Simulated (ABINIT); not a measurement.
System: SrCl₂, space group Fm-3m (No. 225).

Input file:
```
# Datasets
ndtset 3

# Pseudopotentials
pp_dirpath "./"
pseudos "Sr.upf, Cl.upf"

# Structure
acell 9.3225327521 9.3225327521 9.3225327521
rprim
     0.0000000000     0.7071067812     0.7071067812
     0.7071067812     0.0000000000     0.7071067812
     0.7071067812     0.7071067812     0.0000000000
ntypat 2
znucl 38 17
natom 3
typat 1 2 2
xred
            0.0            0.0            0.0
            3/4            3/4            3/4
            1/4            1/4            1/4

# Plane-wave basis
ecut 26.0

# k points
ngkpt 4 4 4
nshiftk 4
shiftk
     0.5000000000     0.5000000000     0.5000000000
     0.5000000000     0.0000000000     0.0000000000
     0.0000000000     0.5000000000     0.0000000000
     0.0000000000     0.0000000000     0.5000000000

# Exchange and correlation
ixc 11

# Bands and occupations
nband 12
occopt 1

# SCF cycle
nstep 80
diemac 6.0

# Output
prteig 0
prtebands 0
prtwf 0
prtden 0
prtpot 0

# Dataset 1: ground state
kptopt1 1
tolvrs1 1.0e-15
prtwf1 1

# Dataset 2: derivatives of the wave functions by k
iscf2 -3
rfelfd2 2
rfdir2 1 1 1
getwfk2 1
kptopt2 2
nqpt2 1
qpt2 0.0 0.0 0.0
tolwfr2 1.0e-18
prtwf2 1

# Dataset 3: response at q = 0 to electric field, atomic displacements
rfelfd3 3
rfphon3 1
rfatpol3 1 3
rfdir3 1 1 1
getwfk3 1
getddk3 2
kptopt3 2
nqpt3 1
qpt3 0.0 0.0 0.0
tolvrs3 1.0e-9
```

Run as:
```bash
mpirun --bind-to none -np 4 abinit run.abi > log 2>&1
mrgddb < mrgddb.in > mrgddb.log 2>&1
anaddb anaddb.abi > anaddb.log 2>&1
```

Method: Born effective charges by linear response at the zone centre, in units of the proton charge, Cartesian axes of the given cell; plane-wave DFT, no spin polarisation (ABINIT 10.8.3). Level: PBE.

k mesh 4×4×4; occupations fixed; potentials PseudoDojo NC SR PBE v0.4.1 standard; wave cutoff 707.5 eV; program settings cutoff over hint 0.76.

What does the calculation give for the mean Born effective charge of each atom? The cases: Sr; Cl 1; Cl 2.

The largest in size is that of Sr, 2.50 e, and the charges add up to 0.00 e. The charges are isotropic.

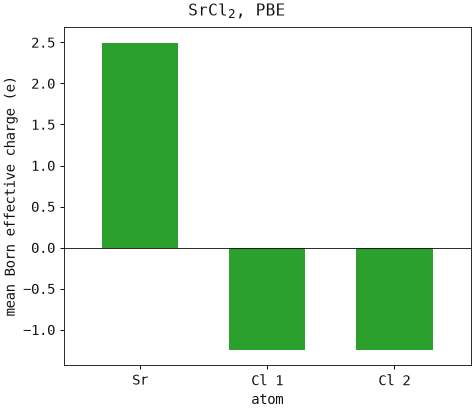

Note: cutoff too low for stress; shifted mesh, misses the zone centre; the cutoff is too low for a sound stress, which is left out.

Timing: the PBE phonon run behind this took 7.6 min of wall time on 4 MPI ranks of AMD EPYC 7R43 (Zen 3). The host was shared with other jobs.
